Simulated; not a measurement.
# TePdS (model structure): convergence and level of theory in optics, part 2 of 2

How far do the settings move the optical read-outs of TePdS (model structure)? The structure is a model built here, which may or may not match a known phase.

DFT, PBE, plane-wave PAW, default files, scalar-relativistic, independent-particle optical response without local fields.

So far. Step 4 (Scissors of 1 eV): The static polarisability goes from 16.1 to 9.59 Å, the least direct gap goes from 0.822 to 1.82 eV, the onset goes from 0.822 to 1.82 eV and the strongest peak goes from 1.19 to 2.17 eV, at about the same cost. Step 6 (Functional PBEsol): The static polarisability goes from 16.1 to 16.6 Å, the least direct gap goes from 0.822 to 0.799 eV, the onset goes from 0.822 to 0.799 eV and the strongest peak goes from 1.19 to 1.16 eV, at about the same cost.

**7. Functional r2SCAN**

Against step 3, at the same geometry, the functional and the cutoff change.

One rung up from the GGA: a meta-GGA.

This step: DFT, r2SCAN, plane-wave PAW, default files, scalar-relativistic, independent-particle optical response without local fields.

File input.yaml:

```yaml
crystal:
  lattice:
    - [3.7992332401, 0.0, 0.0]
    - [-1.8996166201, 3.2902325009, 0.0]
    - [0.0, 0.0, 28.949279858]
  atoms:
    - { symbol: Te, position: [0.6666666667, 0.3333333333, 0.3684928158] }
    - { symbol: Pd, position: [0.0, 0.0, 0.3184132526] }
    - { symbol: S, position: [0.3333333333, 0.6666666667, 0.27798767] }
  periodic: [true, true, false]
kpoints:
  mp_grid: { grid: [8, 8, 1] }
scf:
  occupations: { method: fixed }
hamiltonian:
  xc: r2scan
  pseudopotentials: { kind: paw }
output:
  optics:
    e_range: [0, 10]
    de: 0.05
    sigma: 0.1
    nscf_kmesh: { grid: [15, 15, 1] }
    bands: { spectra_wanted_up_to: 10 }
```

Total energies of two functionals don't compare. The cutoff isn't typed and follows the default for these files.

Command:

```console
> dft run input.yaml --threads 4 --pin off --max-ram 8192MiB --backend cpu --events-out ev --progress --plain --runs-dir out
```

Numbers of over 12 decimals in the logs are rounded to 6 here.

The program printed:

```text
[...]
Crystal: 3 atoms, lattice volume = 361.876 Å³
Basis set: ecut = 500 eV, 9069 PW (Γ), exchange–correlation on 120×120×864 points (64 copies of the dense FFT grid, shifted against one another)
Bands: 24, of which v1, the nominal top of the filled ones, is band 20 counted from 1 (19 counted from 0)
[...]
k-points: 10 of 64 (time reversal used)
[...]
SCF 1 converged in 16 iterations: F = -14886.862628 eV  dr2 = 6.10e-12
[...]
SCF converged after 16 iterations
Free energy (F): -14886.862628 eV
[...]
Fermi energy:    -5.673173 eV
[...]
(head of the table of spectra)
# eps_inf(xx yy zz) = 6.836967 6.836967 2.780999
# eps_inf_bands = all
# eps_inf_summed_bands(xx yy zz) = 6.791865 6.791865 2.731758
# eps_inf_completed(xx yy zz) = 6.836967 6.836967 2.780999
# k_sum = mesh_cells
# eps2_relative_error = 0.0017
# eps_inf_relative_error = 0.0039
# f_sum_n_eff(xx yy zz) = 17.887191 17.887191 17.358347 of n_electrons = 40.000000
# f_sum_n_eff_momentum_only(xx yy zz) = 13.821071 13.821071 13.491606
# n_bands = 50
# n_bands_set_by = photon_energy
# valid_up_to_ev = 15.066597
# evaluated_top_ev = 105.400000
# all_electron_strengths = true
# band_completion = completed
# lanczos_steps = 10
# wanted_up_to_ev = 10.000000
# change_inside_cells = 0.0008 (estimated)
```

The job ended after 44 s (4 threads of Intel Xeon 6975P-C (Granite Rapids), shared host; peak memory 1.9 GiB; 2.8 min of CPU time).

Numbers from this step:

```
static polarisability along x                         : 13.45 Å
onset (0.5 % absorbance, or the direct gap if higher) : 0.9436 eV
strongest absorbance peak                             : 1.346 eV
peak absorbance                                       : 15.22 %
least direct gap on the mesh                          : 0.9436 eV
bands summed                                          : 50
spectra valid up to                                   : 15.07 eV
electrons in the f-sum                                : 17.89
```

The absorbance of the free sheet has structure finer than the step of the table below, so its rows give means over 0.5 eV, whole bins alone (the curve runs from 0 to 10 eV). Peaks (eV: height): base run 1.20: 15.5, 2.20: 13.9, 4.20: 6.47, 6.30: 11.9, 7.35: 12.4, 9.25: 8.90; functional r2SCAN 1.35: 15.2, 2.70: 13.9, 4.40: 5.97, 4.95: 5.60, 6.85: 12.7, 7.90: 12.6.

The runs together. The absorbance of the free sheet by photon energy; means over each step:

| photon energy (eV) | base run (%) | functional r2SCAN (%) |
| --- | --- | --- |
| 0.5 | 0.389 | 0.0100 |
| 1.0 | 12.5 | 8.67 |
| 1.5 | 13.0 | 14.2 |
| 2.0 | 10.7 | 10.6 |
| 2.5 | 12.6 | 12.8 |
| 3.0 | 8.01 | 10.3 |
| 3.5 | 5.40 | 5.91 |
| 4.0 | 5.36 | 4.82 |
| 4.5 | 4.46 | 5.02 |
| 5.0 | 4.23 | 4.39 |
| 5.5 | 4.78 | 4.23 |
| 6.0 | 7.71 | 4.13 |
| 6.5 | 10.2 | 7.26 |
| 7.0 | 9.27 | 10.2 |
| 7.5 | 10.2 | 8.89 |
| 8.0 | 6.77 | 10.8 |
| 8.5 | 6.65 | 6.98 |
| 9.0 | 8.01 | 6.44 |
| 9.5 | 8.56 | 7.76 |

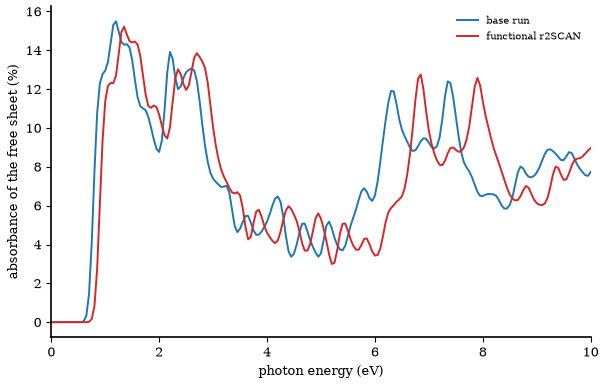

Absorbance of the free sheet against photon energy.

The static polarisability goes from 16.1 to 13.4 Å, the least direct gap goes from 0.822 to 0.944 eV, the onset goes from 0.822 to 0.944 eV and the strongest peak goes from 1.19 to 1.35 eV, at 2.1 times the base run's time.

**8. Settings drawn wide**

A setting or two is moved away from the usual value to see whether the spectrum cares.

This step: DFT, revPBE, plane-wave PAW, default files, scalar-relativistic, independent-particle optical response without local fields.

Changes to input.yaml since step 7:

```diff
@@ -14,4 +14,5 @@
   occupations: { method: fixed }
+  initial_density: { chi_scale: 0.1 }
 hamiltonian:
-  xc: r2scan
+  xc: revpbe
   pseudopotentials: { kind: paw }
```

The program printed:

```text
[...]
Crystal: 3 atoms, lattice volume = 361.876 Å³
Basis set: ecut = 420 eV, 7093 PW (Γ)
Bands: 24, of which v1, the nominal top of the filled ones, is band 20 counted from 1 (19 counted from 0)
[...]
k-points: 10 of 64 (time reversal used)
[...]
SCF 1 converged in 20 iterations: F = -14869.665685 eV  dr2 = 3.67e-12
[...]
SCF converged after 20 iterations
Free energy (F): -14869.665685 eV
[...]
Fermi energy:    -5.338463 eV
[...]
(head of the table of spectra)
# eps_inf(xx yy zz) = 7.737999 7.737999 2.929532
# eps_inf_bands = all
# eps_inf_summed_bands(xx yy zz) = 7.692631 7.692631 2.880028
# eps_inf_completed(xx yy zz) = 7.737999 7.737999 2.929532
# k_sum = mesh_cells
# eps2_relative_error = 0.0016
# eps_inf_relative_error = 0.0039
# f_sum_n_eff(xx yy zz) = 17.295432 17.295432 16.798805 of n_electrons = 40.000000
# f_sum_n_eff_momentum_only(xx yy zz) = 14.695250 14.695250 14.358887
# n_bands = 51
# n_bands_set_by = photon_energy
# valid_up_to_ev = 14.689740
# evaluated_top_ev = 103.050000
# all_electron_strengths = true
# band_completion = completed
# lanczos_steps = 9
# wanted_up_to_ev = 10.000000
# change_inside_cells = 0.0008 (estimated)
```

It took 22 s on 4 threads; peak memory 1.5 GiB.

Numbers from this step:

```
static polarisability along x                         : 15.52 Å
onset (0.5 % absorbance, or the direct gap if higher) : 0.8406 eV
strongest absorbance peak                             : 1.212 eV
peak absorbance                                       : 15.37 %
least direct gap on the mesh                          : 0.8406 eV
bands summed                                          : 51
spectra valid up to                                   : 14.69 eV
program's estimate of the k-sum error in Im epsilon   : 0.16 %
electrons in the f-sum                                : 17.30
```

The absorbance of the free sheet has structure finer than the step of the table below, so its rows give means over 0.5 eV, whole bins alone (the curve runs from 0 to 10 eV). Peaks (eV: height): base run 1.20: 15.5, 2.20: 13.9, 4.20: 6.47, 6.30: 11.9, 7.35: 12.4, 9.25: 8.90; settings drawn wide 1.20: 15.4, 2.20: 13.7, 6.40: 12.2, 7.35: 12.7, 9.55: 9.00.

The runs together. Table of absorbance of the free sheet by photon energy; means over each step:

| photon energy (eV) | base run (%) | settings drawn wide (%) |
| --- | --- | --- |
| 0.5 | 0.389 | 0.237 |
| 1.0 | 12.5 | 11.9 |
| 1.5 | 13.0 | 13.2 |
| 2.0 | 10.7 | 10.8 |
| 2.5 | 12.6 | 12.7 |
| 3.0 | 8.01 | 8.08 |
| 3.5 | 5.40 | 5.46 |
| 4.0 | 5.36 | 5.29 |
| 4.5 | 4.46 | 4.43 |
| 5.0 | 4.23 | 4.25 |
| 5.5 | 4.78 | 4.46 |
| 6.0 | 7.71 | 6.95 |
| 6.5 | 10.2 | 10.5 |
| 7.0 | 9.27 | 9.01 |
| 7.5 | 10.2 | 10.5 |
| 8.0 | 6.77 | 6.96 |
| 8.5 | 6.65 | 6.52 |
| 9.0 | 8.01 | 7.94 |
| 9.5 | 8.56 | 8.60 |

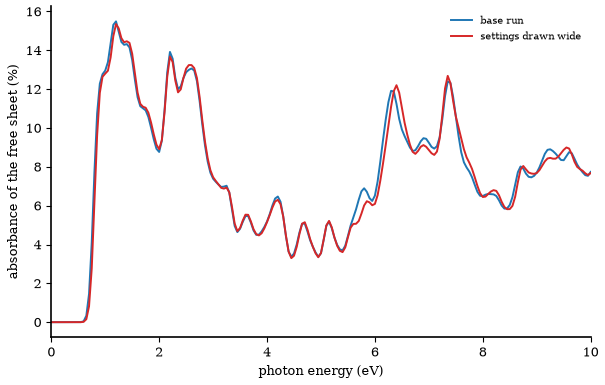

Absorbance of the free sheet against photon energy.

The static polarisability goes from 16.1 to 15.5 Å, the least direct gap goes from 0.822 to 0.841 eV, the onset goes from 0.822 to 0.841 eV and the strongest peak goes from 1.19 to 1.21 eV, at about the same cost.

**9. Cost and result**

Missteps, static runs and runs along another axis are left out of this table.

Times are for 4 threads of Intel Xeon 6975P-C (Granite Rapids), shared host. The series side by side:

| no. | run | static polarisability along x (Å) | onset (0.5 % absorbance, or the direct gap if higher) (eV) | strongest absorbance peak (eV) | time | memory (GiB) |
| --- | --- | --- | --- | --- | --- | --- |
| 1 | spectrum | 16.07 | 0.8221 | 1.188 | 21 s | 1.4 |
| 2 | scissors of 1 eV | 9.591 | 1.822 | 2.171 | 20 s | 1.4 |
| 3 | functional PBEsol | 16.60 | 0.7991 | 1.164 | 21 s | 1.4 |
| 4 | functional r2SCAN | 13.45 | 0.9436 | 1.346 | 44 s | 1.9 |
| 5 | settings drawn wide | 15.52 | 0.8406 | 1.212 | 22 s | 1.5 |

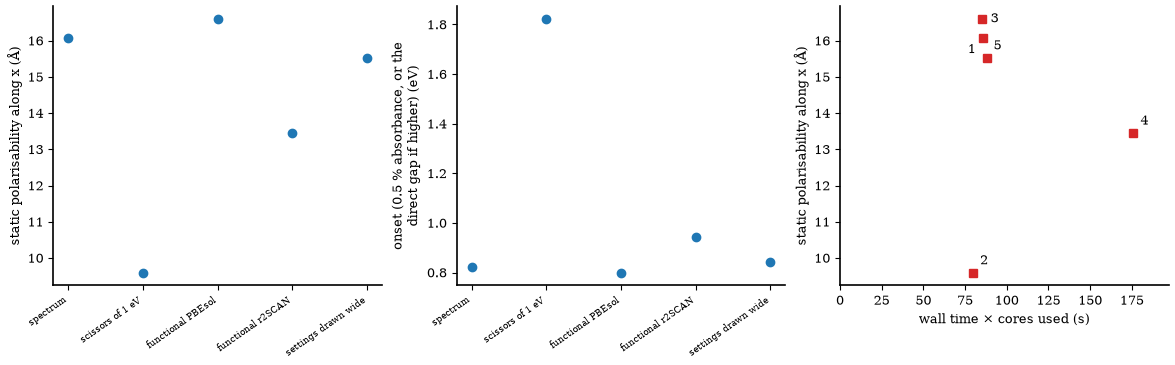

The series as plots; the last panel sets the first result against cost, with the runs numbered as in the table.

**10. Results**

| Item | Value |
| --- | --- |
| static polarisability along x | 16.1 Å |
| onset (0.5 % absorbance, or the direct gap if higher) | 0.822 eV |
| strongest absorbance peak | 1.19 eV |
| peak absorbance | 15.5 % |

In words: The static polarisability, missteps apart, moves most in “scissors of 1 eV” (-40 %), “functional r2SCAN” (-16 %) and “settings drawn wide” (-3 %). Lines 0.1 eV wide carry a tail of absorption under the direct gap, past the threshold already at 0.66 eV. Across the runs of step 9 the static polarisability along x runs from 9.59 Å (scissors of 1 eV) to 16.6 Å (functional PBEsol), while the wall time spans a factor of 2.2. Excitons and phonon-assisted transitions are missing, and so are local fields; PBE gaps are as a rule too small, which pulls the onset down and the polarisability up. In the base run ε includes the program's bounded estimate of what the bands above those summed add. Spin-orbit coupling is left out although heavy atoms are present. In the base run the cell is 28.9 Å high, and the in-plane polarisability is (ε − 1) times that height over 4π; a run in another cell uses its own height.

[Logs are printed without paths, hosts, clocks, repeated set-up lines and the standing remarks that a program may print on its own settings, such as how far it seeks lower states.]

[Hosts, paths, dates, database ids (printed as entryN), source tags and the programs' standing remarks are cut or masked in the printed files.]
